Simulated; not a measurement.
## Run report: MnCuO$_{2}$, single-point calculation

- system: MnCuO$_{2}$ (4 atoms in the cell)
- method: DFT r2SCAN, scalar-relativistic, plane waves, PAW, spin-polarised

The structure derives from an entry of the Crystallography Open Database. Figures and captions count atoms from 1; the log counts them from 0 in places.

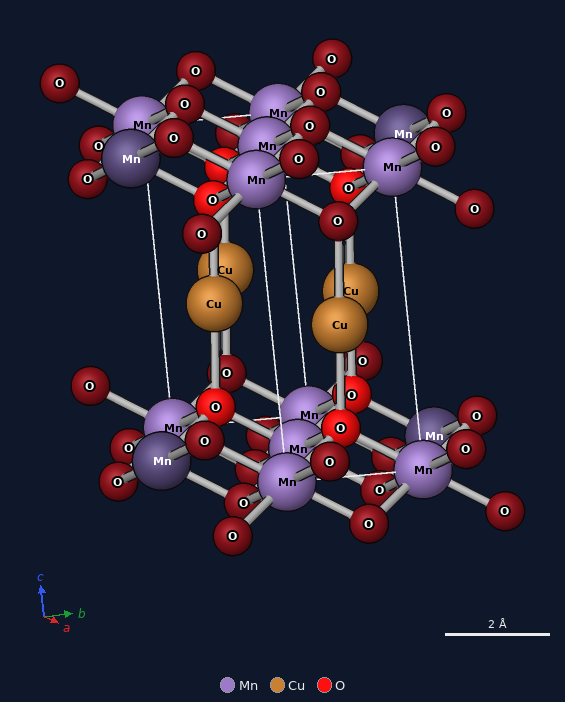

Figure 1. The structure as given in the input (ball-and-stick view of the cell 2 times as large as that of the calculation, set on its symmetry axes, seen slightly off an axis; neighbours outside the cell are drawn fainter).

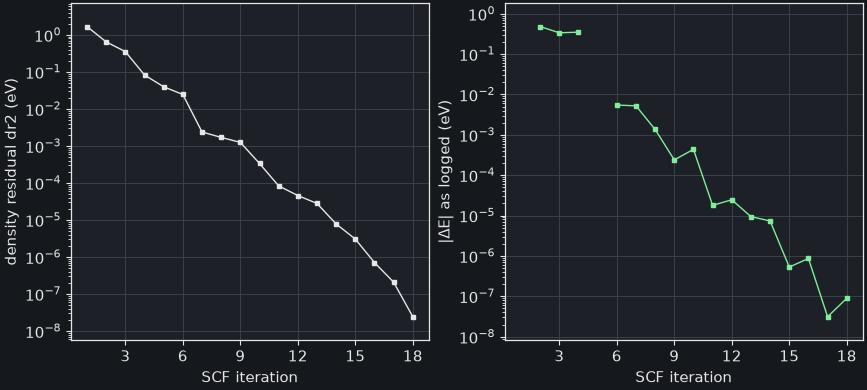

Figure 2. Convergence of the self-consistent field: density residual dr2 and size of the energy change against the SCF iteration. The residual falls at every step.

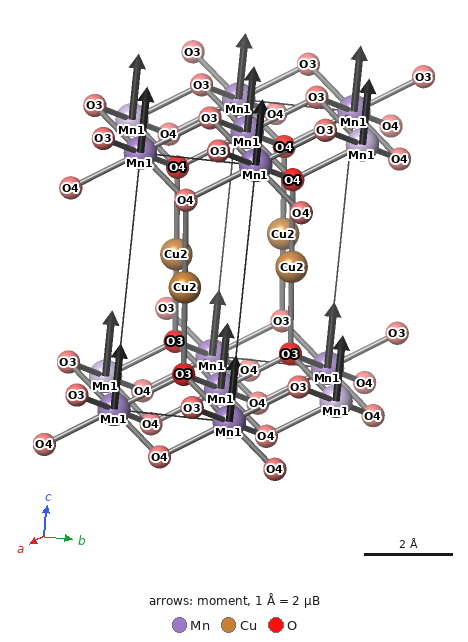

Figure 3. Magnetic moments of the sites as black arrows (ball-and-stick view of the cell 2 times as large as that of the calculation, set on its symmetry axes, seen slightly off an axis; neighbours outside the cell are drawn fainter; atoms are numbered from 1 in the order of the input); small moments hardly show. The run is collinear, so the axis drawn is arbitrary. Site moments: Mn1 (3.04 μB); O3, O4 (0.09 μB). They are counted near the atoms and needn't add up to the moment of the cell.

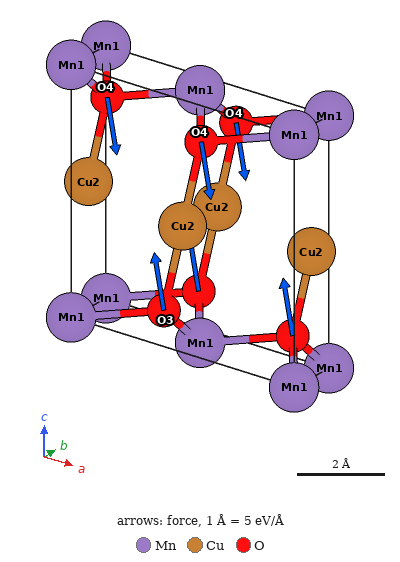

Figure 4. Forces on the atoms as blue arrows (ball-and-stick view of the cell 2 times as large as that of the calculation, set on its symmetry axes, seen slightly off an axis; atoms are numbered from 1 in the order of the input). The largest act on O3, O4 (6.90 eV/Å). The geometry is not a stationary point of this energy.

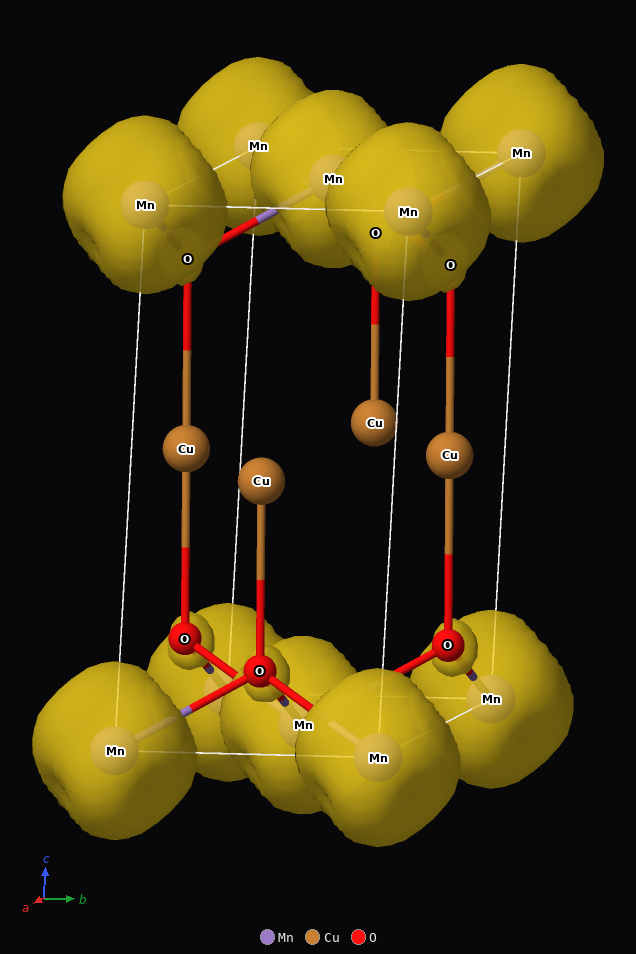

Figure 5. Isosurface of the spin density at +0.2 e/Å³ (yellow), seen slightly off an axis. Sticks mark near contacts. The outline is the cell set on symmetry axes. The cell of the calculation (4 atoms) carries 4.0 μB net. The fields are those of the smooth PAW valence density.

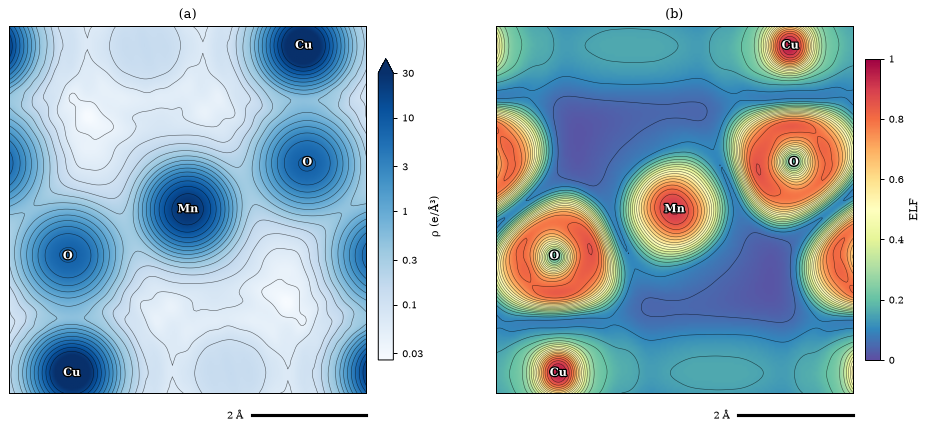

Figure 6. (a) valence charge density (pseudo); (b) ELF on the (010) plane of the conventional cell. Cu–O (2.04 Å): ρ at the midpoint is about 0.52 e/Å³; the ELF is about 0.20 at the midpoint. Away from the nuclei the density in this plane falls to 0.03 e/Å³ at its lowest. The strong features right at Mn and Cu lie inside the PAW spheres (semicore, d or f shells) and say nothing about bonding.

The input and output of the run follow.

Input:
```yaml
crystal:
  lattice:
    - [0.0, -2.884, 0.0]
    - [-2.765, 1.442, 0.0]
    - [1.4867050749, 0.0, -5.7075486875]
  atoms:
    - { symbol: Mn, position: [0.0, 0.0, 0.0], spin: 4.0 }
    - { symbol: Cu, position: [0.5, 0.0, 0.5], spin: 1.0 }
    - { symbol: O, position: [0.584, 0.168, 0.857] }
    - { symbol: O, position: [0.416, 0.832, 0.143] }
magnetization:
  spin_polarized: true
basis:
  ecutwfc: 500
  fft_grid_basis: typed
kpoints:
  mp_grid: { grid: [12, 12, 6] }
hamiltonian:
  xc: r2scan
  pseudopotentials: { kind: paw }
scf:
  occupations: { method: gaussian, width: 0.05 }
output:
  forces: true
  stress: true
  eigenvalues: true
  bader: true
  write_density: true
  volumetric_format: npy
  populations: true
  elf: true
```

Run as:
```bash
dft run input.yaml --threads 2 --pin off --max-ram 4096MiB --backend cpu --events-out ev --progress --plain --runs-dir out
```

Output:
```
Engine: dft, aarch64-unknown-linux-gnu
Pseudopotentials: kind: paw
Pseudopotential: Mn, paw, valence charge 15, recommended cutoff 500 eV (meta_gga), Mn.paw
Pseudopotential: Cu, paw, valence charge 19, recommended cutoff 500 eV (meta_gga), Cu.paw
Pseudopotential: O, paw, valence charge 6, recommended cutoff 500 eV (meta_gga), O.paw
Functional definition: r2SCAN
  parameter k0 = 0.174
  parameter k1 = 0.065
  parameter a1 = 4.9479
  exchange = r2scan_x(k0 = k0, k1 = k1, a1 = a1)
  correlation = r2scan_c
Crystal: 4 atoms, lattice volume = 45.513 Å³
Basis set: ecut = 500 eV, 1155 PW (Γ), exchange–correlation on 96×96×180 points (64 copies of the dense FFT grid, shifted against one another)
Bands: 31, of which v1, the nominal top of the filled ones, is band 23 counted from 1 (22 counted from 0)
Symmetry: 4 space group operations
Space group: C2/m (ITA 12), of the structure as read, at distance tolerance 3.6e-5 Å
Magnetic group: BNS 12.58 (UNI 65), of the structure as read, at distance tolerance 3.6e-5 Å
k-points: 242 of 864
Non-local potential: Mn, projectors of the file, l = 0: 3, l = 1: 2, l = 2: 3, l = 3: 1
Non-local potential: Cu, projectors of the file, l = 0: 3, l = 1: 2, l = 2: 3, l = 3: 1
Non-local potential: O, projectors of the file, l = 0: 2, l = 1: 2, l = 2: 1
PAW form: soft (Blöchl's): semilocal exchange-correlation on the pseudo side does not see the compensation charge
PAW frozen core: Mn, regenerated for the run's functional (the file was generated under x = pbe(κ = 0.804, μ = 0.2195149727645171), c = pbe(β = 0.06672455060314922))
PAW frozen core: Cu, regenerated for the run's functional (the file was generated under x = pbe(κ = 0.804, μ = 0.2195149727645171), c = pbe(β = 0.06672455060314922))
PAW frozen core: O, regenerated for the run's functional (the file was generated under x = pbe(κ = 0.804, μ = 0.2195149727645171), c = pbe(β = 0.06672455060314922))
PAW one-centre angular grid: Mn, 590 points (default); XC on 160 Gauss nodes
PAW one-centre angular grid: Cu, 590 points (default); XC on 160 Gauss nodes
PAW one-centre angular grid: O, 302 points (default); XC on 160 Gauss nodes
Initial density: superposition of atomic densities (chi_scale 0.1, normalization cell, long waves kept (reshape's long-wave potential 0.39 eV rms))
Starting moments: Σ|m| = 5 μB on 2 of 4 sites
Initial wavefunctions: pseudopotential atomic-orbital guess
Functional: x = r2scan, c = r2scan; τ floored in thin density (d = 2e-4 eV/Å³)
SCF iter   1: F=—  HF=-11670.470097 eV  |F-HF|=—  |Δ(HF+E_count)|=         —  Δρ=5.98e-2 (↑5.98e-2 ↓3.99e-2)  dr2=1.68e0  dr2_τ=4.34e-2  dr2_m=4.36e-1  M=3.986 μB ∫|m|=4.283 μB  β_m=1.00  ethr=3.10e-3  ⟨swp⟩=5.4  Hψ=51927  notcnv=0
Mixer restart at iter 1: flushing history
preconditioner: auto → Kerker (q_TF=auto, 2.733 Å⁻¹)  [metal: Δε(μ)=0.021 eV  Ē_g=12.673 eV  σ=0.050 eV  W_gap=0.23  n_scr=16 (ndim 8)  ℏωp=30.1 eV  f_vac=0.001  D(μ)=0.64/eV (n_scr^D=2)]
spin=Collinear: Kerker preconditioning applied to the charge; magnetization (m = ρ↑ − ρ↓) channel mixes plain (no charge-response kernel on spin).
SCF iter   2: F=—  HF=-11670.951087 eV  |F-HF|=—  |Δ(HF+E_count)|=   4.81e-1  Δρ=2.72e-2 (↑2.72e-2 ↓2.64e-2)  dr2=6.48e-1  dr2_τ=1.60e-2  dr2_m=2.68e-2  M=3.984 μB ∫|m|=4.124 μB  β_m=1.00  ethr=3.10e-3  ⟨swp⟩=2.5  Hψ=32489  notcnv=0  defer=1138  κ⁻¹=1.0e0(r=1)
SCF iter   3: F=—  HF=-11671.287979 eV  |F-HF|=—  |Δ(HF+E_count)|=   3.37e-1  Δρ=1.92e-2 (↑1.71e-2 ↓1.92e-2)  dr2=3.54e-1  dr2_τ=6.61e-3  dr2_m=4.55e-3  M=3.984 μB ∫|m|=4.060 μB  β_m=1.00  ethr=1.41e-3  ⟨swp⟩=2.4  Hψ=22504  notcnv=0  defer=1137  κ⁻¹=6.1e-2(r=2)
SCF iter   4: F=—  HF=-11671.637253 eV  |F-HF|=—  |Δ(HF+E_count)|=   3.49e-1  Δρ=9.07e-3 (↑9.07e-3 ↓7.27e-3)  dr2=8.25e-2  dr2_τ=7.54e-4  dr2_m=2.27e-3  M=3.990 μB ∫|m|=4.031 μB  β_m=1.00  ethr=7.69e-4  ⟨swp⟩=3.0  Hψ=31257  notcnv=0  defer=1153  κ⁻¹=1.9e-2(r=3)
SCF iter   5: F=—  HF=-11671.663560 eV  |F-HF|=—  |Δ(HF+E_count)|=         —  Δρ=5.82e-3 (↑5.82e-3 ↓4.93e-3)  dr2=3.97e-2  dr2_τ=4.44e-4  dr2_m=4.17e-4  M=3.988 μB ∫|m|=4.025 μB  β_m=1.00  ethr=1.79e-4  ⟨swp⟩=2.5  Hψ=24151  notcnv=0  defer=1131
Mixer restart at iter 5: flushing history
SCF iter   6: F=—  HF=-11671.669023 eV  |F-HF|=—  |Δ(HF+E_count)|=   5.46e-3  Δρ=4.07e-3 (↑4.07e-3 ↓3.86e-3)  dr2=2.46e-2  dr2_τ=2.41e-4  dr2_m=3.33e-5  M=3.987 μB ∫|m|=4.024 μB  β_m=1.00  ethr=8.63e-5  ⟨swp⟩=2.0  Hψ=17951  notcnv=0  defer=1111  κ⁻¹=1.0e0(r=1)
SCF iter   7: F=—  HF=-11671.674263 eV  |F-HF|=—  |Δ(HF+E_count)|=   5.24e-3  Δρ=1.37e-3 (↑1.37e-3 ↓1.17e-3)  dr2=2.39e-3  dr2_τ=2.21e-5  dr2_m=1.37e-4  M=3.984 μB ∫|m|=4.020 μB  β_m=1.00  ethr=5.35e-5  ⟨swp⟩=2.4  Hψ=27314  notcnv=0  defer=1098  κ⁻¹=1.4e-2(r=2)
SCF iter   8: F=—  HF=-11671.675620 eV  |F-HF|=—  |Δ(HF+E_count)|=   1.36e-3  Δρ=1.22e-3 (↑1.22e-3 ↓1.09e-3)  dr2=1.70e-3  dr2_τ=1.10e-5  dr2_m=4.31e-6  M=3.983 μB ∫|m|=4.018 μB  β_m=1.00  ethr=5.19e-6  ⟨swp⟩=2.5  Hψ=25306  notcnv=0  defer=1086  κ⁻¹=1.1e-2(r=3)
SCF iter   9: F=—  HF=-11671.675860 eV  |F-HF|=—  |Δ(HF+E_count)|=   2.40e-4  Δρ=9.40e-4 (↑9.18e-4 ↓9.40e-4)  dr2=1.25e-3  dr2_τ=8.91e-6  dr2_m=7.37e-7  M=3.983 μB ∫|m|=4.018 μB  β_m=1.00  ethr=3.69e-6  ⟨swp⟩=1.0  Hψ=15156  notcnv=0  defer=1086  κ⁻¹=8.2e-4(r=4)
SCF iter  10: F=—  HF=-11671.676297 eV  |F-HF|=—  |Δ(HF+E_count)|=   4.37e-4  Δρ=3.46e-4 (↑3.46e-4 ↓3.02e-4)  dr2=3.37e-4  dr2_τ=7.94e-7  dr2_m=1.44e-6  M=3.983 μB ∫|m|=4.018 μB  β_m=1.00  ethr=2.71e-6  ⟨swp⟩=2.1  Hψ=19292  notcnv=0  defer=1087  κ⁻¹=6.4e-5(r=5)
SCF iter  11: F=—  HF=-11671.676279 eV  |F-HF|=—  |Δ(HF+E_count)|=   1.79e-5  Δρ=1.83e-4 (↑1.70e-4 ↓1.83e-4)  dr2=8.34e-5  dr2_τ=4.25e-7  dr2_m=2.21e-7  M=3.983 μB ∫|m|=4.019 μB  β_m=1.00  ethr=7.33e-7  ⟨swp⟩=1.0  Hψ=15068  notcnv=0  defer=1088  κ⁻¹=4.7e-5(r=6)
SCF iter  12: F=—  HF=-11671.676304 eV  |F-HF|=—  |Δ(HF+E_count)|=   2.46e-5  Δρ=2.09e-4 (↑2.09e-4 ↓1.95e-4)  dr2=4.58e-5  dr2_τ=3.08e-7  dr2_m=1.53e-7  M=3.983 μB ∫|m|=4.019 μB  β_m=1.00  ethr=1.81e-7  ⟨swp⟩=2.0  Hψ=18116  notcnv=0  defer=1088  κ⁻¹=4.6e-5(r=7)
SCF iter  13: F=—  HF=-11671.676313 eV  |F-HF|=—  |Δ(HF+E_count)|=   9.42e-6  Δρ=1.46e-4 (↑1.46e-4 ↓1.39e-4)  dr2=2.80e-5  dr2_τ=7.34e-8  dr2_m=5.50e-8  M=3.983 μB ∫|m|=4.019 μB  β_m=1.00  ethr=9.96e-8  ⟨swp⟩=2.3  Hψ=21114  notcnv=0  defer=1088  κ⁻¹=2.9e-5(r=8)
SCF iter  14: F=—  HF=-11671.676306 eV  |F-HF|=—  |Δ(HF+E_count)|=   7.34e-6  Δρ=6.66e-5 (↑6.46e-5 ↓6.66e-5)  dr2=7.81e-6  dr2_τ=2.50e-8  dr2_m=2.52e-9  M=3.983 μB ∫|m|=4.019 μB  β_m=1.00  ethr=6.10e-8  ⟨swp⟩=1.0  Hψ=15020  notcnv=0  defer=1088  κ⁻¹=8.3e-6(r=8)
SCF iter  15: F=—  HF=-11671.676306 eV  |F-HF|=—  |Δ(HF+E_count)|=   5.31e-7  Δρ=5.92e-5 (↑5.88e-5 ↓5.92e-5)  dr2=3.05e-6  dr2_τ=6.98e-9  dr2_m=1.47e-8  M=3.983 μB ∫|m|=4.019 μB  β_m=1.00  ethr=1.70e-8  ⟨swp⟩=2.0  Hψ=19203  notcnv=0  defer=1088  κ⁻¹=1.2e-5(r=8)
SCF iter  16: F=—  HF=-11671.676307 eV  |F-HF|=—  |Δ(HF+E_count)|=   8.65e-7  Δρ=2.66e-5 (↑2.66e-5 ↓2.58e-5)  dr2=7.08e-7  dr2_τ=4.39e-9  dr2_m=1.57e-9  M=3.983 μB ∫|m|=4.019 μB  β_m=1.00  ethr=6.62e-9  ⟨swp⟩=1.9  Hψ=20608  notcnv=0  defer=1088  κ⁻¹=1.6e-5(r=8)
SCF iter  17: F=—  HF=-11671.676307 eV  |F-HF|=—  |Δ(HF+E_count)|=   3.11e-8  Δρ=1.58e-5 (↑1.40e-5 ↓1.58e-5)  dr2=2.09e-7  dr2_τ=1.47e-9  dr2_m=3.18e-9  M=3.983 μB ∫|m|=4.019 μB  β_m=1.00  ethr=1.54e-9  ⟨swp⟩=2.1  Hψ=18213  notcnv=0  defer=1088  κ⁻¹=1.1e-5(r=8)
SCF iter  18: F=-11671.676307 eV  HF=-11671.676307 eV  |F-HF|=4.75e-9  |Δ(HF+E_count)|=   8.95e-8  Δρ=4.37e-6 (↑4.37e-6 ↓3.36e-6)  dr2=2.43e-8  dr2_τ=2.08e-10  dr2_m=4.98e-10  M=3.983 μB ∫|m|=4.019 μB  ethr=2.17e-10  ⟨swp⟩=9.1  Hψ=66224  notcnv=0
SCF 1 converged in 18 iterations: F = -11671.676307 eV  dr2 = 2.43e-8
  greatest PAW one-centre occupation: 1.003 electrons in one spin orbital (limit 2), on the Mn atom at site 0 (counted from 0), in its partial waves of l = 1
this state was not tested for a lower state beside it, because the mixer in use, unlike msr1, does not test its closes by its own steps (another_mixer; see scf.mixing.algorithm and scf.lower_state_search)
SCF converged after 18 iterations
Magnetization: 3.9832 μB (24.9916 up, 21.0084 down)
Absolute magnetization: 4.0249 μB (∫|ρ↑−ρ↓|, with the PAW one-centre terms)
Spin contamination: 0.0323 ħ² per cell (⟨S²⟩ above its minimum at these occupations)
Per-site moments (μB) at R_I (Å): [(3.0437672833472345, 0.7383638023643748), (0.026118180361016045, 0.8409518238388447), (0.08517361107682758, 0.7383638023643748), (0.08517361107682761, 0.7383638023643749)]
Free energy (F): -11671.676307 eV
Harris-Foulkes:  -11671.676307 eV  (|F-HF|=4.75e-9)
Internal energy: -11671.676058 eV  (E = F + TS)
E sigma→0 (E₀):  -11671.676183 eV
Entropy (-TS):   -0.000249 eV (-0.062 meV/atom)
Fermi energy:    11.782849 eV
--- Per-component energies (eV) ---
  E_band       = -799.026566
  E_kinetic    = 956.505126
  E_local      = -7716.384028  (includes V_loc(G=0)·N_el)
  E_nonlocal   = 746.519919
  E_hartree    = 3283.255586
  E_xc         = -338.089315
  E_vxc        = -493.453693  (∫ρ·V_xc dr)
  E_paw        = -3316.298812  (= ΣΔE_a)
  E_vpaw       = -891.523874  (= ΣTr[D̂ρ^β])
  E_aug_tail   = 0.002165  (compensation charges beyond the density's cutoff)
  E_vtau       = 32.798868  (kinetic-family band-sum trace: ∫τ·v_τ [+ j·A + Jᵃ·Aᵃ] dr)
  E_ewald      = -5286.538666
  E_core_change = -0.648033  (= ΣΔE_core)
  E_smearing   = -0.000249  (= −TS)
  E_closure    = -0.000000  (closes the sum)
  Σ components = -11671.676307   (vs F -11671.676307, Δ=0.00e0)
--- Forces (eV/Å), atoms counted from 1 ---
  atom   1  Mn     0.00000000     0.00000000     0.00000000
  atom   2  Cu     0.00000000     0.00000000     0.00000000
  atom   3  O     -2.84138406     0.00000000     6.28592410
  atom   4  O      2.84138406    -0.00000000    -6.28592410
  max |Σ_I F_I| component: 1.26e-29 eV/Å
--- Stress (GPa, compression-positive) ---
       19.043168      -0.000000     -15.384925
       -0.000000      30.952427      -0.000000
      -15.384790      -0.000000       6.588775
  P = ⅓ Tr σ = 18.8615 GPa (188.615 kbar)
--- Band table (eV; the first three rows and the last of 484) ---
  k-point 0 ↑: bands = ["-104.8992", "-74.1052", "-60.8243", "-60.7186", "-60.6835", "-41.6359", "-41.5604", "-41.5351", "-11.0838", "-8.4839", "2.2563", "3.3690", "3.8593", "6.8523", "7.0729", "7.5971", "7.9192", "7.9518", "8.4098", "8.5195", "8.8190", "8.8833", "8.9652", "9.1999", "11.8664", "12.1844", "14.9203", "17.5435", "20.2036", "22.7494", "26.2182"]
  k-point 1 ↑: bands = ["-104.8992", "-74.1052", "-60.8243", "-60.7186", "-60.6835", "-41.6359", "-41.5604", "-41.5351", "-11.0734", "-8.5056", "2.3728", "3.3750", "3.8856", "6.3834", "7.2356", "7.5267", "7.9287", "7.9562", "8.1883", "8.5200", "8.8176", "9.0442", "9.0577", "9.4403", "11.8552", "12.2920", "14.8962", "17.2681", "20.0721", "23.1711", "26.2219"]
  k-point 2 ↑: bands = ["-104.8992", "-74.1052", "-60.8243", "-60.7186", "-60.6835", "-41.6359", "-41.5604", "-41.5351", "-11.0521", "-8.5493", "2.6344", "3.3870", "3.9712", "5.6935", "7.3339", "7.4050", "7.8930", "7.9621", "7.9951", "8.5075", "8.8146", "9.1866", "9.3119", "9.7181", "11.8014", "12.6347", "14.8476", "16.6436", "19.9706", "23.8827", "26.2729"]
  k-point 241 ↓: bands = ["-104.8693", "-68.9391", "-60.7834", "-60.7153", "-60.6547", "-37.0004", "-36.7871", "-35.7729", "-9.2770", "-8.8955", "4.0230", "4.3968", "5.3390", "6.4814", "6.6257", "7.0467", "8.4660", "8.7180", "8.8697", "9.0361", "9.9788", "12.9226", "13.3646", "13.4541", "14.6233", "14.7782", "15.7426", "18.2525", "19.2038", "21.9490", "23.1821"]
--- Löwdin populations: 4 sites ---
  site symbol       q [e]    m [muB]
     0     Mn     13.6407     3.6185
     1     Cu     18.4786     0.0594
     2      O      6.8490     0.1342
     3      O      6.8490     0.1342
  spilling = 0.003974 (of n_electrons = 46.000000)
--- Bader charges: 4 sites ---
  site symbol  charge [e]  shift [e]    m [muB]
     0     Mn      1.8230     0.0109     3.5954
     1     Cu      0.5170     0.0022     0.0719
     2      O     -1.1700     0.0065     0.1579
     3      O     -1.1700     0.0065     0.1579
  estimated error of the sums over rays = 4.0e-4 e
```

Results in brief:

- outcome: converged
- space group (tolerance 0.01 Å): C2/m (12)
- electrons treated: 46
- free energy: −11671.6763 eV
- Fermi energy: 11.783 eV
- gap on the k-point mesh: none (metallic)
- net moment of the cell: 3.98 μB
- integrated absolute moment: 4.02 μB
- pressure: 18.86 GPa
- largest force (length of the vector): 6.898 eV/Å
- hardware: 2 threads of Arm Neoverse N1, 98 GiB of memory available, shared host
- wall time: 2.7 min (CPU time 5.2 min)
- peak memory: 0.93 GiB

The program warns: the state was not tested for a lower one.
